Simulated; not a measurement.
**Magnetic state of EuCuSb from several starts**

Aim: find out whether EuCuSb carries moments, and which collinear order costs least.

Method: PBE with U = 6 eV on Eu f; plane-wave spin-polarised DFT, collinear, PAW, self-consistent single point; PAW set soft_1.

### 1. The starting structure

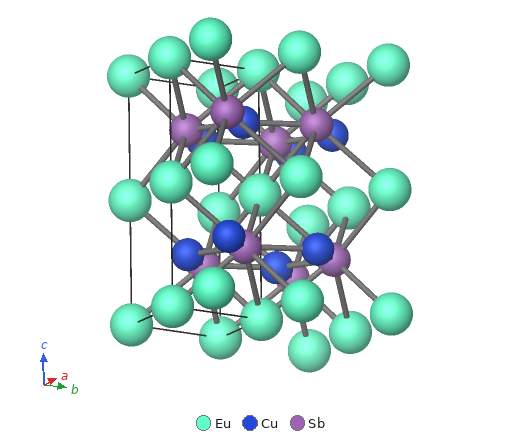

Start, viewed slightly off an axis; europium green, copper blue, antimony purple. 2×2×1 cells are drawn. Bonds to atoms that aren't drawn are left out. Some periodic images of atoms are drawn too.

### 2. Run 1 (ferro ++)

The first start has every moment pointing the same way.

File input.yaml:

```yaml
crystal:
  lattice:
    - [4.513, 0.0, 0.0]
    - [-2.2565, 3.908373, 0.0]
    - [0.0, 0.0, 8.546]
  atoms:
    - { symbol: Eu, position: [0.0, 0.0, 0.0], spin: 7.0 }
    - { symbol: Eu, position: [0.0, 0.0, 0.5], spin: 7.0 }
    - { symbol: Cu, position: [0.33333333, 0.66666667, 0.75] }
    - { symbol: Cu, position: [0.66666667, 0.33333333, 0.25] }
    - { symbol: Sb, position: [0.33333333, 0.66666667, 0.25] }
    - { symbol: Sb, position: [0.66666667, 0.33333333, 0.75] }
magnetization:
  spin_polarized: true
kpoints:
  mp_grid: { grid: [8, 8, 4] }
hamiltonian:
  xc: pbe
  hubbard:
    sites: [{ species: Eu, l: f, u_eff: 6.0 }]
    projectors: ortho-atomic
  pseudopotentials: { kind: paw, paw: { folder: soft_1 } }
scf:
  occupations: { method: fermi_dirac, width: 0.05 }
  lower_state_search: "off"
checkpoint:
  write: ground.run
  compress: false
  write_wavefunctions: false
  write_every: 100000
```

The run is started by

```bash
dft run input.yaml --threads 8 --pin off --max-ram 15360MiB --backend cpu --events-out ev --progress --plain --runs-dir out
```

Numbers of over 12 decimals in the logs are rounded to 6 here.

What it wrote:

```text
Engine: dft, aarch64-unknown-linux-gnu
Pseudopotentials: kind: paw
Pseudopotential: Eu, paw, valence charge 17, recommended cutoff 420 eV (normal), soft_1/Eu.paw
Pseudopotential: Cu, paw, valence charge 19, recommended cutoff 420 eV (normal), soft_1/Cu.paw
Pseudopotential: Sb, paw, valence charge 15, recommended cutoff 420 eV (normal), soft_1/Sb.paw
Functional definition: PBE
  parameter kappa = 0.804
  parameter beta = 0.066725
  exchange = pbe_x(kappa = kappa, mu = beta*pi^2/3)
  correlation = pbe_c(beta = beta)
Crystal: 6 atoms, lattice volume = 150.739 Å³
Basis set: ecut = 420 eV, 2975 PW (Γ)
Bands: 70, of which v1, the nominal top of the filled ones, is band 51 counted from 1 (50 counted from 0)
Symmetry: 24 space group operations
Space group: P63/mmc (ITA 194), of the structure as read, at distance tolerance 5.3e-5 Å
Magnetic group: BNS 194.263 (UNI 1493), of the structure as read, at distance tolerance 5.3e-5 Å
k-points: 30 of 256
Non-local potential: Eu, projectors of the file, l = 0: 3, l = 1: 2, l = 2: 2, l = 3: 3
Non-local potential: Cu, projectors of the file, l = 0: 3, l = 1: 2, l = 2: 3, l = 3: 1
Non-local potential: Sb, projectors of the file, l = 0: 2, l = 1: 2, l = 2: 2, l = 3: 1
PAW form: soft (Blöchl's): semilocal exchange-correlation on the pseudo side does not see the compensation charge
PAW one-centre angular grid: Eu, 590 points (default); XC on 64 Gauss nodes
PAW one-centre angular grid: Cu, 590 points (default); XC on 64 Gauss nodes
PAW one-centre angular grid: Sb, 590 points (default); XC on 64 Gauss nodes
Initial density: superposition of atomic densities (chi_scale 0.1, normalization cell)
Starting moments: Σ|m| = 14 μB on 2 of 6 sites
Initial wavefunctions: pseudopotential atomic-orbital guess
Functional: x = pbe(κ = 0.804, μ = 0.219515), c = pbe(β = 0.066725)
SCF iter   1: F=—  HF=-43756.792190 eV  |F-HF|=—  |Δ(HF+E_count)|=         —  Δρ=2.44e-1 (↑2.44e-1 ↓1.80e-1)  dr2=5.59e1  dr2_m=4.73e1  M=14.773 μB ∫|m|=15.933 μB  β_m=1.00  ethr=3.10e-3  ⟨swp⟩=5.9  Hψ=16042  notcnv=0  defer=3
preconditioner: auto → Kerker (q_TF=auto, 2.556 Å⁻¹)  [metal: Δε(μ)=0.022 eV  Ē_g=9.901 eV  σ=0.050 eV  W_gap=0.11  n_scr=36 (ndim 8)  ℏωp=23.8 eV  f_vac=0.000  D(μ)=4.56/eV (n_scr^D=36)]
spin=Collinear: Kerker preconditioning applied to the charge; magnetization (m = ρ↑ − ρ↓) channel mixes plain (no charge-response kernel on spin).
SCF iter   2: F=—  HF=-43744.199628 eV  |F-HF|=—  |Δ(HF+E_count)|=    1.26e1  Δρ=6.77e-2 (↑6.77e-2 ↓3.43e-2)  dr2=6.29e0  dr2_m=1.08e0  M=14.041 μB ∫|m|=14.588 μB  β_m=1.00  ethr=3.10e-3  ⟨swp⟩=4.0  Hψ=12053  notcnv=0  defer=425
SCF iter   3: F=—  HF=-43746.780243 eV  |F-HF|=—  |Δ(HF+E_count)|=    2.58e0  Δρ=2.20e-2 (↑2.20e-2 ↓8.07e-3)  dr2=1.14e0  dr2_m=1.14e-1  M=14.045 μB ∫|m|=14.466 μB  β_m=1.00  ethr=3.10e-3  ⟨swp⟩=2.7  Hψ=9892  notcnv=0  defer=430
SCF iter   4: F=—  HF=-43751.627191 eV  |F-HF|=—  |Δ(HF+E_count)|=    4.85e0  Δρ=1.36e-2 (↑1.36e-2 ↓1.35e-2)  dr2=8.49e-1  dr2_m=1.00e-2  M=14.046 μB ∫|m|=14.392 μB  β_m=1.00  ethr=1.12e-3  ⟨swp⟩=3.5  Hψ=10000  notcnv=0  defer=433
SCF iter   5: F=—  HF=-43754.714615 eV  |F-HF|=—  |Δ(HF+E_count)|=    3.09e0  Δρ=7.94e-3 (↑7.94e-3 ↓7.17e-3)  dr2=2.12e-1  dr2_m=2.16e-3  M=14.038 μB ∫|m|=14.353 μB  β_m=0.30  ethr=8.33e-4  ⟨swp⟩=2.7  Hψ=7666  notcnv=0  defer=435
Mixer restart at iter 5: flushing history
spin-set hold released at iteration 5 (site moments contracting): the magnetisation degrees of freedom join the quasi-Newton model from the next iteration; the mixer history was flushed
SCF iter   6: F=—  HF=-43755.787407 eV  |F-HF|=—  |Δ(HF+E_count)|=    1.07e0  Δρ=3.88e-3 (↑3.37e-3 ↓3.88e-3)  dr2=6.97e-2  dr2_m=3.53e-3  M=14.041 μB ∫|m|=14.350 μB  β_m=0.64  ethr=2.08e-4  ⟨swp⟩=2.2  Hψ=7941  notcnv=0  defer=430
SCF iter   7: F=—  HF=-43757.294671 eV  |F-HF|=—  |Δ(HF+E_count)|=    1.51e0  Δρ=1.55e-2 (↑1.55e-2 ↓1.39e-2)  dr2=7.46e-1  dr2_m=1.19e-2  M=14.032 μB ∫|m|=14.303 μB  β_m=0.46  ethr=6.83e-5  ⟨swp⟩=4.1  Hψ=10617  notcnv=0  defer=430
SCF iter   8: F=—  HF=-43757.125504 eV  |F-HF|=—  |Δ(HF+E_count)|=   1.69e-1  Δρ=2.48e-3 (↑2.48e-3 ↓1.64e-3)  dr2=8.13e-3  dr2_m=4.85e-3  M=14.041 μB ∫|m|=14.325 μB  β_m=0.73  ethr=6.83e-5  ⟨swp⟩=2.7  Hψ=9020  notcnv=0  defer=419
SCF iter   9: F=—  HF=-43757.130104 eV  |F-HF|=—  |Δ(HF+E_count)|=   4.60e-3  Δρ=6.19e-4 (↑5.96e-4 ↓6.19e-4)  dr2=3.54e-3  dr2_m=1.70e-5  M=14.042 μB ∫|m|=14.332 μB  β_m=0.68  ethr=7.97e-6  ⟨swp⟩=2.4  Hψ=7800  notcnv=0  defer=419
SCF iter  10: F=—  HF=-43757.129511 eV  |F-HF|=—  |Δ(HF+E_count)|=   5.93e-4  Δρ=7.16e-4 (↑7.16e-4 ↓5.17e-4)  dr2=1.72e-3  dr2_m=7.29e-5  M=14.042 μB ∫|m|=14.331 μB  β_m=0.81  ethr=3.47e-6  ⟨swp⟩=2.3  Hψ=7184  notcnv=0  defer=419
SCF iter  11: F=—  HF=-43757.129460 eV  |F-HF|=—  |Δ(HF+E_count)|=   5.07e-5  Δρ=2.73e-4 (↑2.73e-4 ↓2.07e-4)  dr2=4.25e-4  dr2_m=7.41e-6  M=14.043 μB ∫|m|=14.335 μB  β_m=0.87  ethr=1.69e-6  ⟨swp⟩=2.1  Hψ=5989  notcnv=0  defer=419
SCF iter  12: F=—  HF=-43757.129422 eV  |F-HF|=—  |Δ(HF+E_count)|=   3.85e-5  Δρ=9.06e-5 (↑9.06e-5 ↓8.69e-5)  dr2=8.92e-5  dr2_m=2.97e-7  M=14.043 μB ∫|m|=14.335 μB  β_m=0.93  ethr=4.17e-7  ⟨swp⟩=2.0  Hψ=6211  notcnv=0  defer=419
SCF iter  13: F=—  HF=-43757.129415 eV  |F-HF|=—  |Δ(HF+E_count)|=   6.92e-6  Δρ=4.06e-5 (↑4.06e-5 ↓2.71e-5)  dr2=9.70e-6  dr2_m=1.75e-7  M=14.043 μB ∫|m|=14.335 μB  β_m=0.86  ethr=8.74e-8  ⟨swp⟩=2.0  Hψ=6432  notcnv=0  defer=419
SCF iter  14: F=—  HF=-43757.129413 eV  |F-HF|=—  |Δ(HF+E_count)|=   1.74e-6  Δρ=2.23e-5 (↑2.23e-5 ↓1.92e-5)  dr2=2.10e-6  dr2_m=1.48e-8  M=14.043 μB ∫|m|=14.335 μB  β_m=0.93  ethr=9.51e-9  ⟨swp⟩=2.0  Hψ=5856  notcnv=0  defer=419
SCF iter  15: F=—  HF=-43757.129413 eV  |F-HF|=—  |Δ(HF+E_count)|=   2.80e-7  Δρ=4.45e-6 (↑4.45e-6 ↓3.74e-6)  dr2=1.87e-7  dr2_m=1.87e-9  M=14.043 μB ∫|m|=14.335 μB  β_m=0.97  ethr=2.06e-9  ⟨swp⟩=2.1  Hψ=5348  notcnv=0  defer=419
SCF iter  16: F=-43757.129413 eV  HF=-43757.129413 eV  |F-HF|=3.64e-9  |Δ(HF+E_count)|=   7.18e-9  Δρ=1.83e-6 (↑1.64e-6 ↓1.83e-6)  dr2=1.92e-8  dr2_m=4.14e-10  M=14.043 μB ∫|m|=14.335 μB  ethr=9.80e-11  ⟨swp⟩=13.5  Hψ=19914  notcnv=0
SCF 1 converged in 16 iterations: F = -43757.129413 eV  dr2 = 1.92e-8
  greatest PAW one-centre occupation: 1.001 electrons in one spin orbital (limit 2), on the Eu atom at site 1 (counted from 0), in its partial waves of l = 0
SCF converged after 16 iterations
Magnetization: 14.0427 μB (58.0213 up, 43.9787 down)
Absolute magnetization: 14.3375 μB (∫|ρ↑−ρ↓|, with the PAW one-centre terms)
Spin contamination: 0.0266 ħ² per cell (⟨S²⟩ above its minimum at these occupations)
Per-site moments (μB) at R_I (Å): [(6.943583, 1.389928), (6.943583, 1.389928), (-0.016928, 1.074803), (-0.016928, 1.074803), (-0.033170, 1.074803), (-0.033170, 1.074803)]
Free energy (F): -43757.129413 eV
Harris-Foulkes:  -43757.129413 eV  (|F-HF|=3.64e-9)
Internal energy: -43757.124803 eV  (E = F + TS)
E sigma→0 (E₀):  -43757.127108 eV
Entropy (-TS):   -0.004609 eV (-0.768 meV/atom)
Fermi energy:    11.735117 eV
--- Per-component energies (eV) ---
  E_band       = -1202.365688
  E_kinetic    = 1436.703380
  E_local      = -18682.937374  (includes V_loc(G=0)·N_el)
  E_nonlocal   = 3935.790350
  E_hartree    = 7888.498435
  E_xc         = -625.635449
  E_vxc        = -698.212523  (∫ρ·V_xc dr)
  E_hubbard    = 0.302672  (on-site DFT+U / exact-exchange correction)
  E_vhub       = -41.196535  (the Hubbard potential's part of the band-sum identity)
  E_paw        = -25671.292371  (= ΣΔE_a)
  E_vpaw       = -2929.503092  (= ΣTr[D̂ρ^β])
  E_aug_tail   = 0.002387  (compensation charges beyond the density's cutoff)
  E_ewald      = -12038.556832
  E_smearing   = -0.004609  (= −TS)
  E_closure    = 0.000000  (closes the sum)
  Σ components = -43757.129413   (vs F -43757.129413, Δ=0.00e0)
Occupation matrices written to <dir>
```

Wall time 8.5 s (8 threads of Arm Neoverse V2, shared host); peak memory 1.1 GiB; 64 s of CPU time.

Site moment by atom:

| atom | site moment (μB) |
| --- | --- |
| Eu1 | 6.94 |
| Eu2 | 6.94 |
| Cu3 | -0.02 |
| Cu4 | -0.02 |
| Sb5 | -0.03 |
| Sb6 | -0.03 |

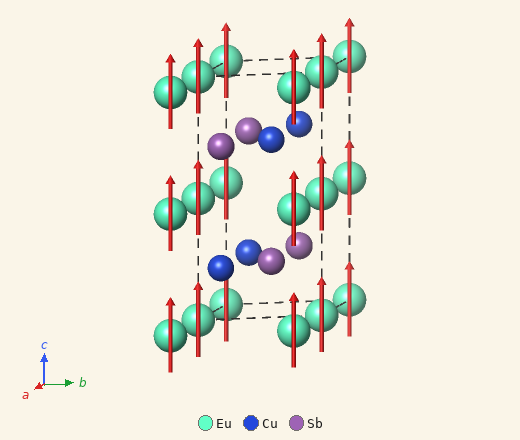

Site moment as arrows, the longest 6.94 μB. Up and down stand for the sign. Arrows give size and sign along the axis of quantisation, drawn up and down the page. 2×1×1 cells are drawn. Some periodic images of atoms are drawn too.

The run ends ferromagnetic, with moments up to 6.94 μB.

### 3. Run 2 (antiferro +−)

Now an order with opposed moments, at the same cutoff and smearing.

input.yaml: that of step 2 with these lines changed.

```diff
@@ -7,3 +7,3 @@
     - { symbol: Eu, position: [0.0, 0.0, 0.0], spin: 7.0 }
-    - { symbol: Eu, position: [0.0, 0.0, 0.5], spin: 7.0 }
+    - { symbol: Eu, position: [0.0, 0.0, 0.5], spin: -7.0 }
     - { symbol: Cu, position: [0.33333333, 0.66666667, 0.75] }
```

What it wrote:

```text
[...]
Crystal: 6 atoms, lattice volume = 150.739 Å³
Basis set: ecut = 420 eV, 2975 PW (Γ)
Bands: 70, of which v1, the nominal top of the filled ones, is band 51 counted from 1 (50 counted from 0)
Symmetry: 12 space group operations
[...]
k-points: 35 of 256
[...]
Starting moments: Σ|m| = 14 μB on 2 of 6 sites
Starting magnetic order: altermagnet, g-wave, bulk spin-momentum locking; spin-degenerate planes through Γ normal to [0 0 1], [1 -1 0], [1 2 0], [2 1 0] of the run's lattice
[...]
SCF iter   1: F=—  HF=-43756.782559 eV  |F-HF|=—  |Δ(HF+E_count)|=         —  Δρ=2.12e-1 (↑2.12e-1 ↓2.12e-1)  dr2=5.26e1  dr2_m=4.70e1  M=0.000 μB ∫|m|=15.367 μB  β_m=1.00  ethr=3.10e-3  ⟨swp⟩=4.9  Hψ=19440  notcnv=0  defer=132
[...]
SCF iter  17: F=-43757.128173 eV  HF=-43757.128173 eV  |F-HF|=5.15e-9  |Δ(HF+E_count)|=   4.18e-8  Δρ=1.43e-6 (↑1.43e-6 ↓8.97e-7)  dr2=7.54e-9  dr2_m=6.23e-10  M=0.000 μB ∫|m|=14.342 μB  ethr=8.74e-11  ⟨swp⟩=3.1  Hψ=12269  notcnv=0
SCF 1 converged in 17 iterations: F = -43757.128173 eV  dr2 = 7.54e-9
[...]
SCF converged after 17 iterations
Magnetization: 0.0000 μB (51.0000 up, 51.0000 down)
Absolute magnetization: 14.3531 μB (∫|ρ↑−ρ↓|, with the PAW one-centre terms)
[...]
Per-site moments (μB) at R_I (Å): [(6.954175, 1.389928), (-6.954169, 1.389928), (-4.335589468532344e-7, 1.074803), (-4.3355894651887313e-7, 1.074803), (-1.6493654218502436e-7, 1.074803), (-1.649365423814535e-7, 1.074803)]
Free energy (F): -43757.128173 eV
[...]
Internal energy: -43757.123127 eV  (E = F + TS)
E sigma→0 (E₀):  -43757.125650 eV
Entropy (-TS):   -0.005046 eV (-0.841 meV/atom)
Fermi energy:    11.817437 eV
[...]
Occupation matrices written to <dir>
```

Elapsed: 11 s, on 8 threads; peak memory 1.2 GiB.

Site moment by atom:

| atom | site moment (μB) |
| --- | --- |
| Eu1 | 6.95 |
| Eu2 | -6.95 |
| Cu3 | 0.00 |
| Cu4 | 0.00 |
| Sb5 | 0.00 |
| Sb6 | 0.00 |

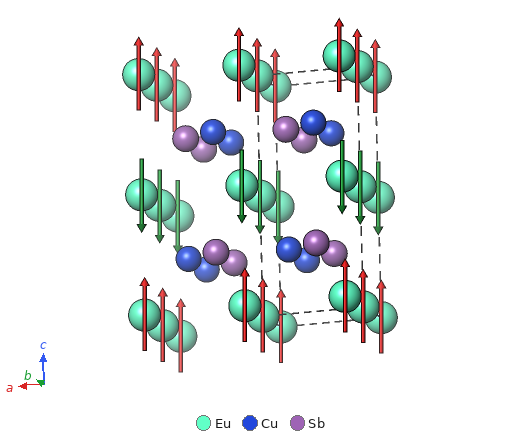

Site moment as arrows, the longest 6.95 μB. Up and down stand for the sign. Arrows give size and sign along the axis of quantisation, drawn up and down the page. The two directions have two colours. 2×2×1 cells are drawn. Some periodic images of atoms are drawn too.

The run ends antiferromagnetic, with moments up to 6.95 μB, 0.207 meV an atom above the first run in free energy.

### 4. Run 3 (antiferro q=(0,1/2,0) +−−+)

Wavevectors q are in fractions of the reciprocal vectors of the first cell as typed.

The cell is doubled to 12 atoms to hold this order.

input.yaml, the sections that differ from step 3:

```yaml
crystal:
  lattice:
    - [4.513, 0.0, 0.0]
    - [-4.513, 7.816746, 0.0]
    - [0.0, 0.0, 8.546]
  atoms:
    - { symbol: Eu, position: [0.0, 0.0, 0.0], spin: 7.0 }
    - { symbol: Eu, position: [0.0, 0.5, 0.0], spin: -7.0 }
    - { symbol: Eu, position: [0.0, 0.0, 0.5], spin: -7.0 }
    - { symbol: Eu, position: [0.0, 0.5, 0.5], spin: 7.0 }
    - { symbol: Cu, position: [0.33333333, 0.333333335, 0.75] }
    - { symbol: Cu, position: [0.33333333, 0.833333335, 0.75] }
    - { symbol: Cu, position: [0.66666667, 0.166666665, 0.25] }
    - { symbol: Cu, position: [0.66666667, 0.666666665, 0.25] }
    - { symbol: Sb, position: [0.33333333, 0.333333335, 0.25] }
    - { symbol: Sb, position: [0.33333333, 0.833333335, 0.25] }
    - { symbol: Sb, position: [0.66666667, 0.166666665, 0.75] }
    - { symbol: Sb, position: [0.66666667, 0.666666665, 0.75] }
kpoints:
  mp_grid: { grid: [8, 4, 4] }
# magnetization, hamiltonian, scf, checkpoint: as in step 3
```

What it wrote:

```text
[...]
Crystal: 12 atoms, lattice volume = 301.477 Å³
Basis set: ecut = 420 eV, 5921 PW (Γ)
Bands: 140, of which v1, the nominal top of the filled ones, is band 102 counted from 1 (101 counted from 0)
Symmetry: 8 space group operations
[...]
k-points: 39 of 128
[...]
Starting moments: Σ|m| = 28 μB on 4 of 12 sites
[...]
Free energy (F): -87514.251212 eV
[...]
Internal energy: -87514.240864 eV  (E = F + TS)
E sigma→0 (E₀):  -87514.246038 eV
Entropy (-TS):   -0.010348 eV (-0.862 meV/atom)
Fermi energy:    11.834783 eV
[...]
Occupation matrices written to <dir>
[key lines of the parts left out:]
SCF converged after 16 iterations
Magnetization: 0.0000 μB (102.0000 up, 102.0000 down)
```

Elapsed: 23 s, on 8 threads; peak memory 3.7 GiB; 3 min of CPU time.

Site moment by atom:

| atom | site moment (μB) |
| --- | --- |
| Eu1 | 6.95 |
| Eu2 | -6.95 |
| Eu3 | -6.95 |
| Eu4 | 6.95 |
| Cu5 | 0.00 |
| Cu6 | 0.00 |
| Cu7 | 0.00 |
| Cu8 | 0.00 |
| Sb9 | 0.00 |
| Sb10 | 0.00 |
| Sb11 | 0.00 |
| Sb12 | 0.00 |

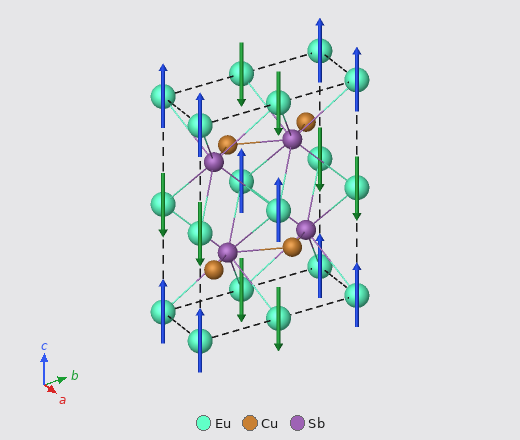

Site moment as arrows, the longest 6.95 μB. Up and down stand for the sign. Arrows give size and sign along the axis of quantisation, drawn up and down the page. The two directions have two colours. Bonds to atoms that aren't drawn are left out. Some periodic images of atoms are drawn too.

The run ends antiferromagnetic, with moments up to 6.95 μB, 0.634 meV an atom above the first run in free energy.

(Continued in part 2 of 2.)

[Logs and program files are shortened in this print: banners, set-up blocks, solver, clock and traceback lines can be left out without a mark of their own.]

[Logs are printed without paths, hosts, clocks, repeated set-up lines and the standing remarks that a program may print on its own settings, such as how far it seeks lower states.]

[Hosts, paths, dates, database ids (printed as entryN), source tags and the programs' standing remarks are cut or masked in the printed files.]

[Where a cell is said to come from a database of computed structures, the database is the Materials Project.]
